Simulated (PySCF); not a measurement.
# FCI/STO-6G run of SiO (SMILES O=[Si])

What is the energy change on altering one bond length of SiO at FCI/STO-6G? The job is set up through a Python script.

The results are computed with PySCF 2.14.0.

24 further runs of the same task are left out: 13 that didn't finish, 11 set aside as unsound or not needed.

**What is known from experiment.**

The adiabatic ionisation energy of gaseous SiO is estimated as $11.59 \pm 0.01$ eV from 1+1 REMPI of a laser-ablated plume in a Paul trap, allowing for a lowering of the threshold by the trap field of at most about 17 meV [1]. An earlier photoelectron value, quoted in the same work, is $11.61 \pm 0.01$ eV [1]. The two agree within their uncertainties, though the photoelectron value is reported to disagree with an earlier fit to a Rydberg series [1].

The $A\,^1\Pi \leftarrow X\,^1\Sigma^+$ absorption of SiO in solid neon is a vibrational progression that starts at about 235 nm at 6 K [2] and extends to shorter wavelengths. A very weak progression from laser-vaporised $\mathrm{Mg_2SiO_4}$, also in neon, originates at 234 nm at 6.3 K [3]. In the gas, REMPI places the (5,0) band at 213.977 nm and the (6,0) band at 210.47 nm [1]. These are origins and single vibronic bands, not vertical excitation energies.

The Si–O stretching fundamental in solid neon lies at 1228 $\mathrm{cm^{-1}}$ at 6.3 K [3]; a second study, at 6.5 K, finds 1228.5 $\mathrm{cm^{-1}}$ in one experiment and 1228.0 $\mathrm{cm^{-1}}$ in the others [4]. Anharmonicity puts the harmonic wavenumber of the free molecule roughly 12 $\mathrm{cm^{-1}}$ above its fundamental.

Sources

[1] "IP determination and 1+1 REMPI spectrum of SiO at 210-220 nm with implications for SiO$^{+}$ ion trap loading" (2017, arXiv:1710.08905)
[2] "Formation of silicon oxide grains at low temperature" (2013, arXiv:1312.5517)
[3] "Cold condensation of dust in the ISM" (2015, arXiv:1502.00388)
[4] "Separate silicate and carbonaceous solids formed from mixed atomic and molecular species diffusing in neon ice" (2020, arXiv:2002.10728)

The runs below aren't set against these values.

## 1. The system as given

SiO: 2 atoms, total charge 0, spin state singlet. SMILES: `O=[Si]`. The coordinates come from a PBE0-D4/def2-TZVP relaxation.

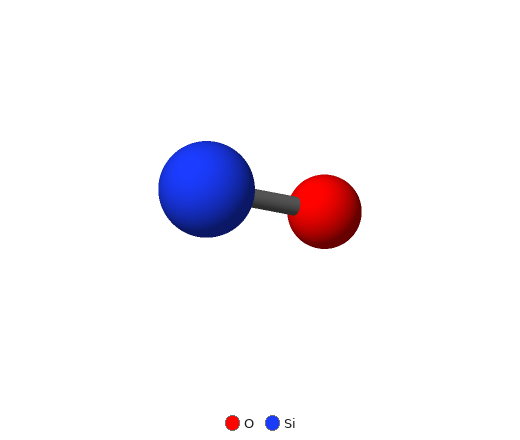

The structure, seen from a chosen angle (oxygen red, silicon blue).

## 2. The energy at FCI/STO-6G

File run.py:

```python
# O=[Si]
from pyscf import gto, scf, mcscf

mol = gto.M(
    atom='''
O     -0.640700     0.231500    -0.324000
Si     0.640700    -0.231500     0.324000
''',
    max_memory=1860,
    basis='sto-6g',
    verbose=3,
)

hf = scf.RHF(mol)
hf.conv_tol = 1e-10
hf.kernel()
if not hf.converged:
    hf = hf.newton().run(hf.mo_coeff, hf.mo_occ)

cas = mcscf.CASCI(hf, hf.mo_coeff.shape[-1] - 6, (mol.nelec[0] - 6, mol.nelec[1] - 6))  # full CI above the frozen core
cas.fix_spin_(ss=0.0)
cas.kernel()
e_final = cas.e_tot
print('E(%s) = %.9f' % ('FCI', e_final))
```

Run with:

```
$ OMP_NUM_THREADS=1 python run.py
```

The program printed:

```text
converged SCF energy = -362.392821275202
CASCI E = -362.539549473927  E(CI) = -27.6130136817471  S^2 = 0.0000000
E(FCI) = -362.539549474
```

Wall time 0.8 s (1 thread of Intel Xeon Platinum 8488C (Sapphire Rapids), shared host); peak memory 0.12 GiB.

## 3. The distorted shape

File start.xyz:

```xyz
2
OSi
O     -0.897003     0.324108    -0.453612
Si     0.640700    -0.231500     0.324000
```

File calc.py:

```python
from pyscf import gto, mcscf

molecule = gto.M(
    atom='start.xyz',
    basis='sto-6g',
    verbose=3,
    max_memory=1860,
)

mf = molecule.RHF()
mf.conv_tol = 1e-10
mf.kernel()
if not mf.converged:
    mf = mf.newton().run(mf.mo_coeff, mf.mo_occ)

cas = mcscf.CASCI(mf, mf.mo_coeff.shape[-1] - 6, (molecule.nelec[0] - 6, molecule.nelec[1] - 6))  # full CI above the frozen core
cas.fix_spin_(ss=0.0)
cas.kernel()
energy = cas.e_tot
print('E(%s) = %.9f' % ('FCI', energy))
```

Run with:

```
$ OMP_NUM_THREADS=1 python calc.py
```

The program printed:

```text
converged SCF energy = -362.288408004013
CASCI E = -362.486916728204  E(CI) = -26.1552258436923  S^2 = 0.0000000
E(FCI) = -362.486916728
```

Run time: 0.8 s. Hardware: 1 thread of Intel Xeon Platinum 8488C (Sapphire Rapids), shared host; peak memory 0.12 GiB.

## 4. Summary of results

At FCI/STO-6G, 6 core orbitals frozen:

```
                                                          quantity          value
                                         first shape: total energy  -362.53955 Eh
                 first shape: dipole moment (Hartree–Fock density)         2.02 D
                  first shape: HOMO energy (Hartree–Fock orbitals)       -7.76 eV
                  first shape: LUMO energy (Hartree–Fock orbitals)        7.92 eV
                first shape: HOMO–LUMO gap (Hartree–Fock orbitals)       15.68 eV
          first shape: correlation energy (6 core orbitals frozen)     -146.7 mEh
                                     distorted shape: total energy  -362.48692 Eh
             distorted shape: dipole moment (Hartree–Fock density)         2.87 D
              distorted shape: HOMO energy (Hartree–Fock orbitals)       -6.13 eV
              distorted shape: LUMO energy (Hartree–Fock orbitals)        6.31 eV
            distorted shape: HOMO–LUMO gap (Hartree–Fock orbitals)       12.44 eV
      distorted shape: correlation energy (6 core orbitals frozen)     -198.5 mEh
energy change with the O1–Si2 bond stretched from 1.509 to 1.811 Å       1.432 eV
```

In words: With the O1–Si2 bond stretched from 1.509 to 1.811 Å the energy rises by 1.43 eV (33 kcal/mol). The first shape isn't relaxed at this level, so the change isn't measured from a minimum. The minimal basis adds a large error of its own.
